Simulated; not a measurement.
**Run report: Zr₅O₉ (charge +2), single-point calculation**

System: Zr₅O₉ (defect cell, 14 atoms in the cell, total charge +2).
Method: DFT PBE, scalar-relativistic, plane waves, PAW, PAW set soft_1, no spin polarisation.

The structure derives from an entry of the Crystallography Open Database. Figures and captions count atoms from 1; the log counts them from 0 in places.

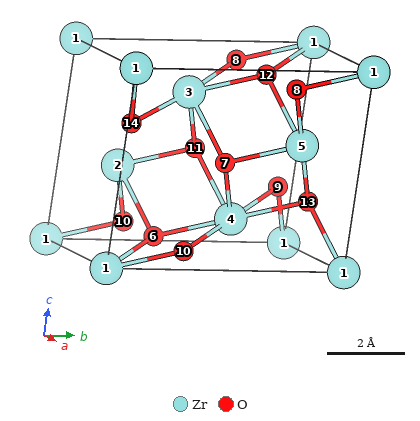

*The structure (ball-and-stick view of the cell of the calculation, seen slightly off an axis; atoms are numbered from 1 in the order of the input).*

The input:
```yaml
crystal:
  lattice:
    - [0.0, 0.0, 5.1158833634]
    - [-2.5579416817, 5.1158833634, 2.5579416817]
    - [-5.1158833634, -2.5579416817, 2.5579416817]
  atoms:
    - { symbol: Zr, position: [1.0, 0.0, 0.0] }
    - { symbol: Zr, position: [0.2, 0.2, 0.4] }
    - { symbol: Zr, position: [0.4, 0.4, 0.8] }
    - { symbol: Zr, position: [0.6, 0.6, 0.2] }
    - { symbol: Zr, position: [0.8, 0.8, 0.6] }
    - { symbol: O, position: [0.55, 0.3, 0.1] }
    - { symbol: O, position: [0.75, 0.5, 0.5] }
    - { symbol: O, position: [0.95, 0.7, 0.9] }
    - { symbol: O, position: [0.15, 0.9, 0.3] }
    - { symbol: O, position: [0.05, 0.3, 0.1] }
    - { symbol: O, position: [0.25, 0.5, 0.5] }
    - { symbol: O, position: [0.45, 0.7, 0.9] }
    - { symbol: O, position: [0.65, 0.9, 0.3] }
    - { symbol: O, position: [0.7117281798, 0.0921812135, 0.6843624269] }
total_charge: 2
basis:
  ecutwfc: 420
kpoints:
  mp_grid: { grid: [4, 4, 4] }
hamiltonian:
  xc: pbe
  pseudopotentials: { kind: paw, paw: { folder: soft_1 } }
scf:
  occupations: { method: gaussian, width: 0.05 }
output:
  forces: true
  stress: true
  eigenvalues: true
  write_density: true
  write_potential: true
  elf: true
  volumetric_format: npy
```

Hardware: 4 threads of Arm Neoverse V2, 24 GiB of memory available, shared host.

Command:
```bash
dft run input.yaml --threads 4 --pin off --max-ram 8192MiB --backend cpu --events-out ev --progress --plain --runs-dir out
```

What the program printed:
```
Engine: dft, aarch64-unknown-linux-gnu
Pseudopotentials: kind: paw
Pseudopotential: Zr, paw, valence charge 12, recommended cutoff 420 eV (normal), [file]
Pseudopotential: O, paw, valence charge 6, recommended cutoff 420 eV (normal), [file]
Functional definition: PBE
  parameter kappa = 0.804
  parameter beta = 0.06672455060314922
  exchange = pbe_x(kappa = kappa, mu = beta*pi^2/3)
  correlation = pbe_c(beta = beta)
Crystal: 14 atoms, lattice volume = 167.368 Å³
Basis set: ecut = 420 eV, 3269 PW (Γ), exchange–correlation on 72×90×90 points (8 copies of the dense FFT grid, shifted against one another)
Bands: 70, of which v1, the nominal top of the filled ones, is band 56 counted from 1 (55 counted from 0)
Symmetry: 1 space group operations
Space group: P1 (ITA 1), of the structure as read, at distance tolerance 5.5e-5 Å
k-points: 36 of 64 (time reversal used)
Non-local potential: Zr, projectors of the file, l = 0: 3, l = 1: 2, l = 2: 2, l = 3: 1
Non-local potential: O, projectors of the file, l = 0: 2, l = 1: 2, l = 2: 1
PAW form: soft (Blöchl's): semilocal exchange-correlation on the pseudo side does not see the compensation charge
PAW one-centre angular grid: Zr, 590 points (default); XC on 64 Gauss nodes
PAW one-centre angular grid: O, 110 points (default); XC on 64 Gauss nodes
Initial density: superposition of atomic densities (chi_scale 0.1, normalization cell, long waves kept (reshape's long-wave potential 0.08 eV rms))
Initial wavefunctions: pseudopotential atomic-orbital guess
Functional: x = pbe(κ = 0.804, μ = 0.2195149727645171), c = pbe(β = 0.06672455060314922)
SCF iter   1: F=—  HF=-26077.021525 eV  |F-HF|=—  |Δ(HF+E_count)|=         —  Δρ=8.16e-2  dr2=1.30e1  ethr=3.10e-3  ⟨swp⟩=4.9  Hψ=9421  notcnv=0  defer=55
preconditioner: auto → Resta (q_TF=auto, 2.552 Å⁻¹)  ε∞=4.0  [insulator: Δε(μ)=2.340 eV  Ē_g=16.769 eV  σ=0.050 eV  W_gap=1.00  n_scr=46 (ndim 8)  ℏωp=29.0 eV  f_vac=0.000  D(μ)=0.00/eV (n_scr^D=0)  ε∞_Penn≈4.0]
SCF iter   2: F=—  HF=-26074.394676 eV  |F-HF|=—  |Δ(HF+E_count)|=    2.63e0  Δρ=4.27e-2  dr2=2.68e0  ethr=3.10e-3  ⟨swp⟩=3.0  Hψ=4479  notcnv=0  defer=284
SCF iter   3: F=—  HF=-26073.909082 eV  |F-HF|=—  |Δ(HF+E_count)|=   4.86e-1  Δρ=1.92e-2  dr2=9.33e-1  ethr=2.40e-3  ⟨swp⟩=2.6  Hψ=3451  notcnv=0  defer=284
SCF iter   4: F=—  HF=-26073.784044 eV  |F-HF|=—  |Δ(HF+E_count)|=   1.25e-1  Δρ=5.26e-3  dr2=4.16e-2  ethr=8.33e-4  ⟨swp⟩=3.0  Hψ=3702  notcnv=0  defer=294
SCF iter   5: F=—  HF=-26073.803691 eV  |F-HF|=—  |Δ(HF+E_count)|=   1.96e-2  Δρ=4.43e-3  dr2=2.96e-2  ethr=3.71e-5  ⟨swp⟩=2.0  Hψ=4271  notcnv=0  defer=323
SCF iter   6: F=—  HF=-26073.801892 eV  |F-HF|=—  |Δ(HF+E_count)|=   1.80e-3  Δρ=8.54e-4  dr2=1.12e-3  ethr=2.64e-5  ⟨swp⟩=2.0  Hψ=3522  notcnv=0  defer=323
SCF iter   7: F=—  HF=-26073.803755 eV  |F-HF|=—  |Δ(HF+E_count)|=   1.86e-3  Δρ=3.31e-4  dr2=1.98e-4  ethr=1.00e-6  ⟨swp⟩=2.0  Hψ=3554  notcnv=0  defer=323
SCF iter   8: F=—  HF=-26073.803813 eV  |F-HF|=—  |Δ(HF+E_count)|=   5.79e-5  Δρ=1.81e-4  dr2=4.61e-5  ethr=1.77e-7  ⟨swp⟩=2.0  Hψ=3441  notcnv=0  defer=323
SCF iter   9: F=—  HF=-26073.803559 eV  |F-HF|=—  |Δ(HF+E_count)|=   2.54e-4  Δρ=5.51e-5  dr2=4.55e-6  ethr=4.12e-8  ⟨swp⟩=2.0  Hψ=3525  notcnv=0  defer=323
SCF iter  10: F=—  HF=-26073.803564 eV  |F-HF|=—  |Δ(HF+E_count)|=   5.08e-6  Δρ=1.44e-5  dr2=3.50e-7  ethr=4.07e-9  ⟨swp⟩=2.0  Hψ=3258  notcnv=0  defer=323
SCF iter  11: F=—  HF=-26073.803565 eV  |F-HF|=—  |Δ(HF+E_count)|=   7.88e-7  Δρ=1.12e-5  dr2=1.86e-7  ethr=8.93e-11  ⟨swp⟩=18.7  Hψ=20332  notcnv=0
SCF iter  12: F=-26073.803565 eV  HF=-26073.803565 eV  |F-HF|=1.55e-9  |Δ(HF+E_count)|=   1.22e-8  Δρ=2.83e-6  dr2=1.28e-8  ethr=8.93e-11  ⟨swp⟩=8.0  Hψ=14879  notcnv=0
SCF 1 converged in 12 iterations: F = -26073.803565 eV  dr2 = 1.28e-8
  greatest PAW one-centre occupation: 0.997 electrons in one spin orbital (limit 2), on the Zr atom at site 4 (counted from 0), in its partial waves of l = 0
```

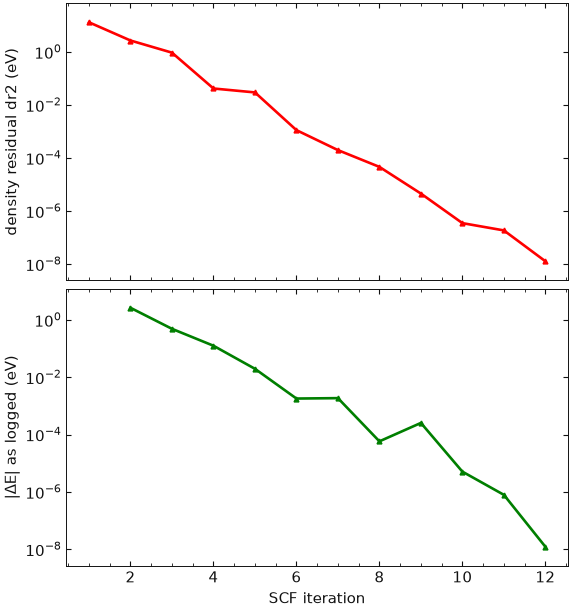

*Convergence of the self-consistent field: density residual dr2 and size of the energy change against the SCF iteration.*

The residual falls at every step.

```
SCF converged after 12 iterations
Free energy (F): -26073.803565 eV
Harris-Foulkes:  -26073.803565 eV  (|F-HF|=1.55e-9)
Internal energy: -26073.803565 eV  (E = F + TS)
E sigma→0 (E₀):  -26073.803565 eV
Fermi energy:    11.777636 eV
--- Per-component energies (eV) ---
  E_band       = -428.313382
  E_kinetic    = 3064.779390
  E_local      = -5785.574266  (includes V_loc(G=0)·N_el)
  E_nonlocal   = 823.144625
  E_hartree    = 2020.242661
  E_xc         = -1406.279243
  E_vxc        = -1720.927283  (∫ρ·V_xc dr)
  E_paw        = -16274.546026  (= ΣΔE_a)
  E_vpaw       = -850.229857  (= ΣTr[D̂ρ^β])
  E_aug_tail   = 0.006844  (compensation charges beyond the density's cutoff)
  E_ewald      = -8515.577551
  E_smearing   = -0.000000  (= −TS)
  E_closure    = -0.000000  (closes the sum)
  E_deformation_potential = 41.397095  (in the stress; not in F)
  Σ components = -26073.803565   (vs F -26073.803565, Δ=0.00e0)
--- Forces (eV/Å), atoms counted from 1 ---
  atom   1  Zr    -3.39908462    -4.09324793    -1.15043717
  atom   2  Zr     3.31807429     3.78058381    -1.35416885
  atom   3  Zr    -3.34766315     3.99991665     0.68626592
  atom   4  Zr    -0.12712153     0.05600910     0.12411775
  atom   5  Zr     5.15283035    -5.89460527    -0.07167068
  atom   6  O      0.72439444    -0.39341952     0.02351363
  atom   7  O      0.51533717    -1.24653356     0.02931085
  atom   8  O     -0.38506176     0.94531731     0.33565714
  atom   9  O     -0.08992508     0.46607312     0.21736777
  atom  10  O      1.52205415    -0.58029555     0.12582387
  atom  11  O      0.03356347    -1.89311764    -0.43751240
  atom  12  O      0.03146396     1.70088676    -0.62643764
  atom  13  O     -1.31345998     0.66167196    -0.00207326
  atom  14  O     -2.63540353     2.49076083     2.10021995
  max |Σ_I F_I| component: 2.31e-5 eV/Å
--- Stress (GPa, compression-positive) ---
       10.588151      -6.112485      -0.935492
       -6.112485      10.199434       1.247815
       -0.935492       1.247815      10.877290
  P = ⅓ Tr σ = 10.5550 GPa (105.550 kbar)
--- Band table (eV; the first three rows and the last of 36) ---
  k-point 0: bands = ["-37.2633", "-37.2358", "-36.2902", "-36.2668", "-35.9337", "-15.5121", "-15.4305", "-15.3174", "-15.2525", "-15.1984", "-15.1873", "-14.9486", "-14.5858", "-14.5000", "-14.3955", "-14.3527", "-14.3426", "-14.2583", "-14.0735", "-13.9684", "-6.4178", "-5.3909", "-5.1316", "-4.9788", "-4.9047", "-4.8742", "-4.6522", "-4.5715", "-4.1500", "6.4170", "6.5707", "6.6427", "6.8041", "6.9058", "6.9483", "7.2170", "7.3352", "7.4308", "7.4829", "7.6330", "8.1882", "8.6029", "8.6601", "9.0292", "9.4075", "9.4505", "9.5523", "10.0201", "10.4613", "10.5600", "10.6435", "10.6441", "10.8024", "10.8624", "10.9911", "11.0983", "12.0798", "14.4320", "14.5596", "14.7544", "15.4188", "15.7885", "15.8995", "15.9853", "16.0727", "16.2542", "16.2978", "16.5676", "17.0176", "17.1613"]
  k-point 1: bands = ["-37.2618", "-37.2372", "-36.2876", "-36.2693", "-35.9338", "-15.5051", "-15.4374", "-15.3420", "-15.2319", "-15.1949", "-15.1826", "-14.9637", "-14.5471", "-14.5284", "-14.3900", "-14.3630", "-14.3256", "-14.2561", "-14.0703", "-13.9880", "-6.2466", "-5.5039", "-5.1513", "-5.0541", "-4.9208", "-4.8185", "-4.6420", "-4.5263", "-4.2479", "6.1865", "6.5430", "6.6540", "6.7966", "6.9825", "7.0648", "7.1221", "7.3524", "7.5913", "7.7067", "8.0574", "8.3091", "8.3849", "8.6735", "8.8108", "9.1989", "9.4622", "9.7929", "9.8621", "10.1092", "10.2373", "10.4295", "10.6457", "10.7168", "10.9648", "11.1366", "11.2579", "12.4834", "14.2399", "14.5816", "15.2117", "15.2565", "15.7058", "15.8543", "16.0054", "16.1602", "16.2120", "16.3500", "16.5434", "17.0536", "17.2391"]
  k-point 2: bands = ["-37.2602", "-37.2388", "-36.2840", "-36.2729", "-35.9340", "-15.5075", "-15.4310", "-15.3586", "-15.2232", "-15.1976", "-15.1716", "-14.9779", "-14.5660", "-14.4562", "-14.4109", "-14.3881", "-14.2993", "-14.2732", "-14.0667", "-14.0008", "-5.8896", "-5.8082", "-5.1795", "-5.0885", "-4.9788", "-4.7152", "-4.6232", "-4.4915", "-4.3765", "5.9500", "6.5969", "6.6818", "6.8230", "6.8850", "7.0944", "7.3232", "7.5335", "7.7557", "7.7948", "8.3350", "8.4550", "8.4982", "8.5656", "8.7540", "8.9124", "9.2618", "9.3142", "9.6529", "10.2045", "10.2395", "10.2979", "10.6129", "10.7275", "11.1187", "11.1718", "11.2566", "12.8944", "14.0235", "14.7936", "15.0091", "15.5230", "15.6732", "15.8759", "16.0099", "16.1052", "16.1892", "16.2862", "16.5452", "17.2031", "17.3825"]
  k-point 35: bands = ["-37.2595", "-37.2390", "-36.2839", "-36.2728", "-35.9344", "-15.5154", "-15.4282", "-15.3113", "-15.2899", "-15.2125", "-15.1689", "-14.9217", "-14.5992", "-14.4956", "-14.4184", "-14.3562", "-14.3210", "-14.2533", "-14.0639", "-13.9840", "-5.7619", "-5.5253", "-5.3358", "-5.1757", "-5.0081", "-4.8869", "-4.6234", "-4.5819", "-4.3675", "6.5590", "6.8588", "7.0131", "7.1707", "7.3035", "7.3486", "7.4620", "7.6052", "7.8816", "8.0145", "8.1736", "8.3435", "8.5992", "8.6672", "8.7675", "8.9870", "9.2026", "9.3603", "9.4280", "9.6292", "9.7506", "9.9622", "10.2097", "10.5004", "10.6230", "10.6461", "10.7075", "13.1623", "14.1577", "14.7054", "15.1172", "15.1682", "15.6510", "15.7165", "15.8926", "16.1014", "16.1847", "16.4955", "16.5943", "16.9201", "17.2236"]
```

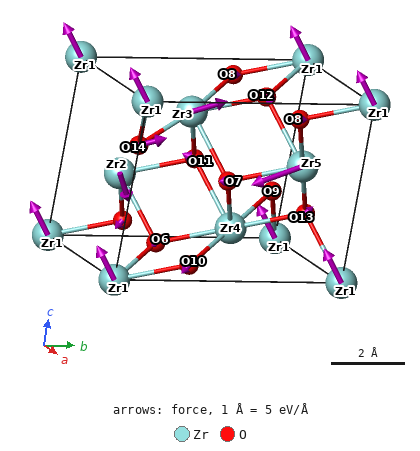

*Forces on the atoms as pink arrows (ball-and-stick view of the cell of the calculation, seen slightly off an axis; atoms are numbered from 1 in the order of the input); the smallest are left out.*

The largest act on Zr5 (7.83 eV/Å); Zr1 (5.44 eV/Å); Zr3 (5.26 eV/Å); Zr2 (5.21 eV/Å), among others. The geometry is not a stationary point of this energy.

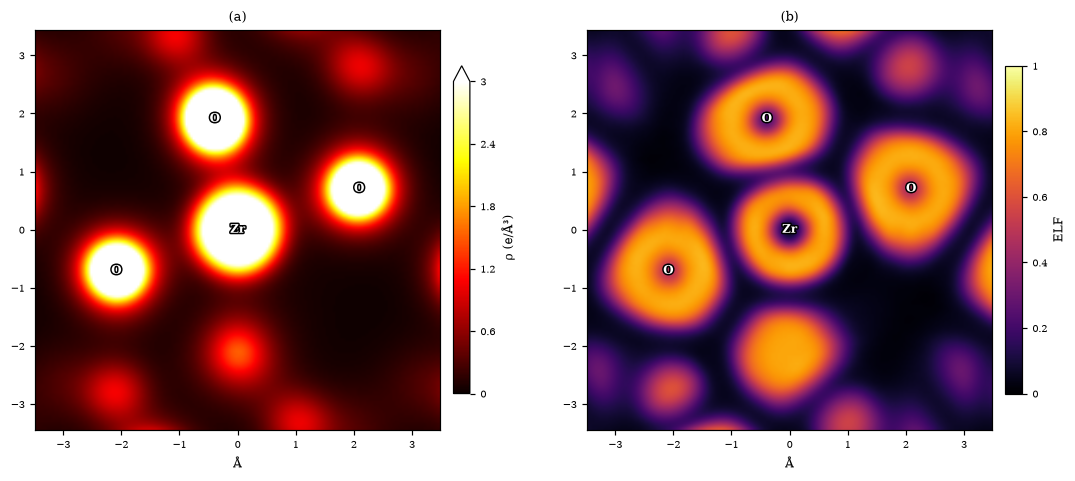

*(a) valence charge density (pseudo); (b) electron localisation function on the (110) plane of the calculation cell.*

The section cuts through Zr and O sites. Zr–O (1.95 Å): the density is about 0.96 e/Å³ at the midpoint; the ELF peaks at about 0.80 in the valence shell of O, 0.6 Å from its nucleus, and drops to about 0.25 between the two atoms. Away from the nuclei the density in this plane falls to 0.02 e/Å³ at its lowest. The strong features right at Zr lie inside the PAW spheres (semicore, d or f shells) and say nothing about bonding. In a PAW calculation such maps are meaningful between the atoms, not at the nuclei.

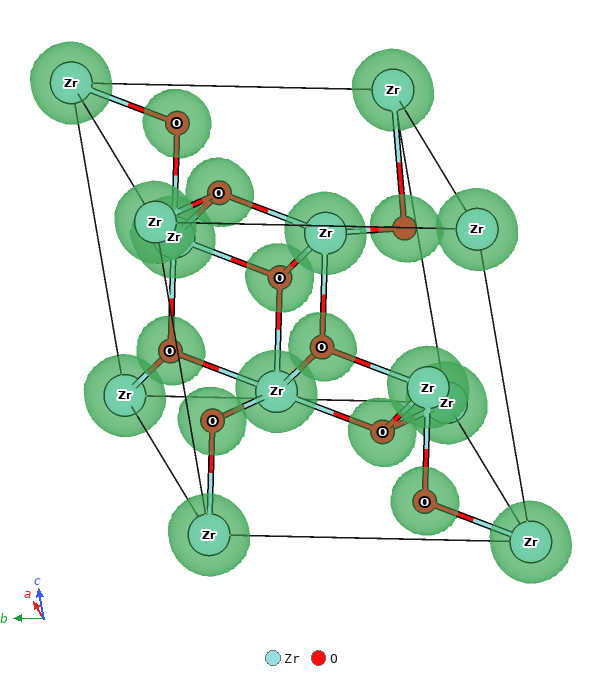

*Isosurface of the valence pseudo-density at 1.5 e/Å³ (green), seen at an oblique angle. Sticks mark near contacts. The outline is the calculation cell.*

At this value the density breaks into separate islands; it holds about 55 % of the electrons treated as valence (semicore included). It is pinched off along the Zr–O (1.81 Å) and Zr–O (1.95 Å) contacts. On the grid the lowest density along these lines, outside the cores, is 1.3 e/Å³ (Zr–O, 1.81 Å) and 0.93 e/Å³ (Zr–O, 1.95 Å).

Results in brief:

```tsv
quantity	value
outcome	converged
electrons treated	112
free energy	−26073.8036 eV
Fermi energy	11.778 eV
gap on the k-point mesh	0.60 eV
pressure	10.55 GPa
largest force (length of the vector)	7.830 eV/Å
wall time	15 s (CPU time 60 s)
peak memory	0.67 GiB
```
